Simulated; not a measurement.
# SF+ (triplet): inputs that go wrong at distance F1–S2 = 1.362 Å

3 inputs are run for SF+ (triplet) as typed; the log has to tell whether the result can be used and what must change.

Program: an electronic-structure code, Gaussian basis. Level of theory: the settings change from run to run. These are calculated values, not measurements.

23 further runs of the same task are left out: 7 for a known fault of the program, 11 that didn't finish, 5 set aside as unsound or not needed. Runs told in other sessions of the task aren't counted.

## 1. The system

The geometry derives from a PBE0/def2-TZVP stationary point (not a proven minimum). One bond is set to the value named and the two fragments are kept rigid.

2 atoms, charge 1, spin multiplicity 3.

Atoms are counted from 1 here; the program's logs count them from 0.

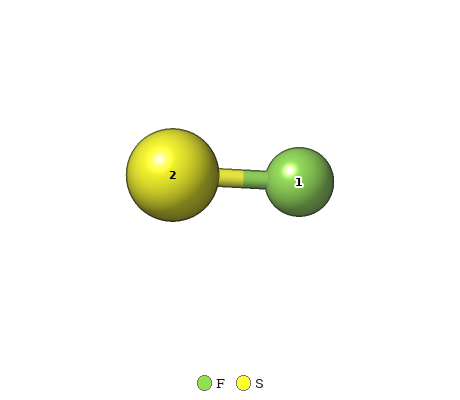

The geometry (fluorine green, sulfur yellow); atoms are numbered from 1 in the order of the file.

## 2. Attempt 1

in.yaml reads:

```yaml
crystal:
  periodic: [false, false, false]
  atoms:
    - {symbol: F, position_ang: [0.000000, 0.000000, 0.000000]}
    - {symbol: S, position_ang: [0.000000, 0.000000, 1.362000]}
basis:
  gaussian: {orbitals: 6-31G}
total_charge: 1
magnetization: {spin_polarized: false, initial_magnetization: 2}
correlation: {method: sc_nevpt2, electrons: all, active_space: {window: {electrons: 4, orbitals: 3}}}
output: {forces: true}
```

Launch:

```bash
> dft run in.yaml --threads 1 --pin off --events-out ev --progress --plain --max-ram 2393MiB
```

The program printed:

```text
Functional definition: HF
  name "HF"
  cite "Fock, Z. Phys. 61, 126 (1930) doi:10.1007/BF01340294"
  parent pbe
  exchange = exact_x
  correlation = 0
218 factors; integrals over basis functions are off by at most 1.8e-4 eV
mean field evaluation 1: about -13503.7465 eV, gradient 4.3e1 eV
mean field evaluation 2: about -13503.9416 eV, gradient 4.3e1 eV
mean field evaluation 4: about -13507.1552 eV, gradient 3.7e0 eV
mean field evaluation 8: about -13507.2249 eV, gradient 2.2e-1 eV
mean field evaluation 16: about -13507.2251 eV, gradient 1.8e-6 eV
mean field -13507.22513101 eV, -496.3813680386 hartree, gradient 1.8e-6 eV, S^2 2.000000; 0 other end points of the search recorded, 0 dependent functions left out
reference -13507.22513101 eV, -496.3813680386 hartree; 13, 11 occupied and 9, 11 virtual orbitals, 218 factors
state -13507.22513101 eV, -496.3813680386 hartree
state -13507.22513101 eV, -496.3813680386 hartree; corrected -13511.59014543 eV, -496.5417793598 hartree
WARN: 1 active orbitals are nearly empty or full. The corrections depend on them more than the energy does, and are more stable in an active space without them
the calculation of the forces begins
Error: an active orbital is full or empty, and SC-NEVPT2 has no forces then: leave it out of the active space
```

It took 0.27 s on 1 thread of Arm Neoverse V1, shared host.

**Diagnosis.** The run stopped with an error. It says: «an active orbital is full or empty, and SC-NEVPT2 has no forces then: leave it out of the active space». Cure: drop the forces, or choose an active space whose orbitals are all partly filled.

## 3. Attempt 2

in.yaml reads:

```yaml
crystal:
  periodic: [false, false, false]
  atoms:
    - {symbol: F, position_ang: [0.000000, 0.000000, 0.000000]}
    - {symbol: S, position_ang: [0.000000, 0.000000, 1.362000]}
basis:
  gaussian: {orbitals: 6-31G}
total_charge: 1
magnetization: {spin_polarized: false, initial_magnetization: 2}
correlation: {method: qcisd_t, electrons: valence}
accuracy: high
output: {forces: true}
```

Launched as before.

The program printed:

```text
Error: YAML parse error: error: line 10 column 23: unknown variant `qcisd_t`, expected one of mp2, rpa, ccsd, ccsd_t, bccd, bccd_t, ccsdt, ccsdt_q, ccsdt_q_b, ccsdtq, fci, sc_nevpt2, fic_nevpt4_sd, fic_mrcisd_q, fic_mrcisd_q_relaxed
  --> <input>:10:23
   |
 8 | total_charge: 1
 9 | magnetization: {spin_polarized: false, initial_magnetization: 2}
10 | correlation: {method: qcisd_t, electrons: valence}
   |                       ^ unknown variant `qcisd_t`, expected one of mp2, rpa, ccsd, ccsd_t, bccd, bccd_t, ccsdt, ccsdt_q, ccsdt_q_b, ccsdtq, fci, sc_nevpt2, fic_nevpt4_sd, fic_mrcisd_q, fic_mrcisd_q_relaxed
11 | accuracy: high
12 | output: {forces: true}
   |
```

Wall time 0.03 s (1 thread of Arm Neoverse V1, shared host).

Diagnosis: The run was refused. The method's name isn't one that the program knows. Cure: name one from the list in the message.

## 4. Attempt 3

in.yaml reads:

```yaml
crystal:
  periodic: [false, false, false]
  atoms:
    - {symbol: F, position_ang: [0.000000, 0.000000, 0.000000]}
    - {symbol: S, position_ang: [0.000000, 0.000000, 1.362000]}
basis:
  gaussian: {orbitals: 6-31G, fitting: {mean_field: def2-universal-jkfit}}
total_charge: 1
magnetization: {spin_polarized: false, initial_magnetization: 2}
correlation: {method: fic_mrcisd_q, electrons: outside_noble_gas}
accuracy: high
```

Same command.

The program printed:

```text
Error: this correlation method needs an active space: name one as the reference
```

Wall time 0.03 s (1 thread of Arm Neoverse V1, shared host).

Diagnosis: The run was refused. This method needs an active space and has none. Fix: add an active_space block.

## 5. How the runs ended

| attempt | level | ended | cause | time |
| --- | --- | --- | --- | --- |
| 1 | NEVPT2(4,3)/6-31G | stopped by an error | an active orbital is full or empty, and SC-NEVPT2 has no forces then: leave it out of the active space | 0.27 s |
| 2 | 'qcisd_t'/6-31G | refused | the method's name isn't one that the program knows | 0.03 s |
| 3 | 'fic_mrcisd_q'/6-31G | refused | this method needs an active space and has none | 0.03 s |

1 stopped by an error, 2 refused.
